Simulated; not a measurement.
LuSb

The calculation's input:

```
crystal:
  lattice:
    - [0.0, 3.0393308489, 3.0393308489]
    - [3.0393308489, 0.0, 3.0393308489]
    - [3.0393308489, 3.0393308489, 0.0]
  atoms:
    - { symbol: Lu, position: [0.0, 0.0, 0.0] }
    - { symbol: Sb, position: [0.5, 0.5, 0.5] }
hamiltonian:
  xc: pbesol
  pseudopotentials: { kind: paw }
kpoints:
  mp_grid: { grid: [8, 8, 8] }
  band_path:
    path:
      - [[0.0, 0.0, 0.0], [0.5, 0.0, 0.5], [0.5, 0.25, 0.75], [0.375, 0.375, 0.75], [0.0, 0.0, 0.0], [0.5, 0.5, 0.5], [0.625, 0.25, 0.625], [0.5, 0.25, 0.75], [0.5, 0.5, 0.5], [0.375, 0.375, 0.75]]
      - [[0.625, 0.25, 0.625], [0.5, 0.0, 0.5]]
    npoints: 14
scf:
  occupations: { method: fermi_dirac, width: 0.05 }
  n_extra_bands: 6
output:
  forces: true
  stress: true
  eigenvalues: true
  fatbands: true
  write_density: true
  write_potential: true
  elf: true
  volumetric_format: npy
```

Command:

```sh
dft run input.yaml --threads 2 --pin off --max-ram 5632MiB --backend cpu --events-out ev --progress --plain --runs-dir out
```

Below, planes, directions and counts refer to the conventional cell (a = 6.08 Å, b = 6.08 Å, c = 6.08 Å, α = 90.00°, β = 90.00°, γ = 90.00°).

Space group Fm-3m; a structure from a database of computed crystals, not necessarily the ambient phase; computed pressure about −2 GPa in this cell.

All numbers below come from Kohn-Sham DFT of a periodic cell, PBEsol, built-in PAW.

Core electrons are frozen (PAW), and the valence fields are smoothed inside the atomic spheres.

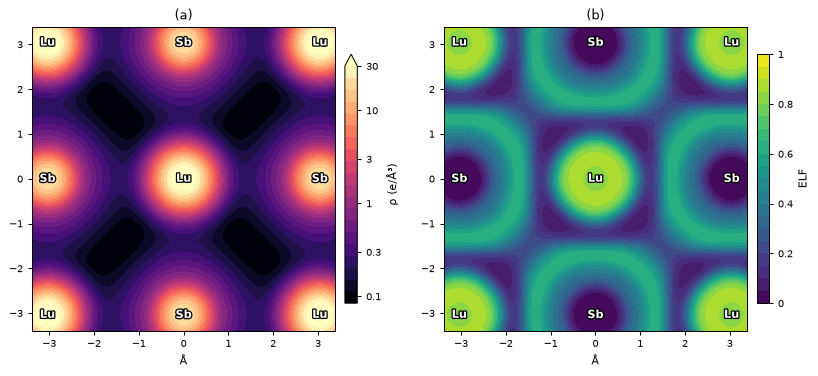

Figure 1. (a) valence charge density (pseudo); (b) electron localisation function on the (001) plane of the conventional cell.

Interpret the plot.

Answer.
- The section cuts through Lu and Sb sites.
- Lu–Sb (3.04 Å): ρ is about 0.24 e/Å³ halfway; the ELF peaks at about 0.65 in the valence shell of Sb, 1.3 Å from its nucleus, and is about 0.45 at the midpoint.
- Between the atoms the lowest density in this plane is 0.08 e/Å³.
- The features right at Lu lie inside the PAW spheres, where the map follows smoothed inner orbitals and isn't to be read closely.

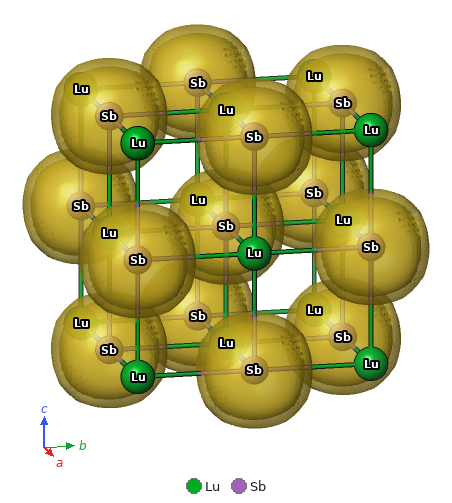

Figure 2. Isosurface of the ELF at 0.6 (yellow), seen slightly off an axis. Core shells and regions of very low density are left out. Sticks mark near contacts.

What do the ELF domains correspond to?

Answer. The surface consists of four regions wrapped around Sb (the valence shell of each), counted in one cell of 8 atoms. Regions shared between cells count once.

Does the calculation give a band gap?

Answer. It is metallic or semimetallic at this level of theory: no gap opens.

Cost: the PBEsol band structure behind this (2 atoms in its input) took 5 s (wall time) on 2 threads of Arm Neoverse V2, with a peak memory of 0.39 GiB. The host was shared with other jobs. The program was a development build.
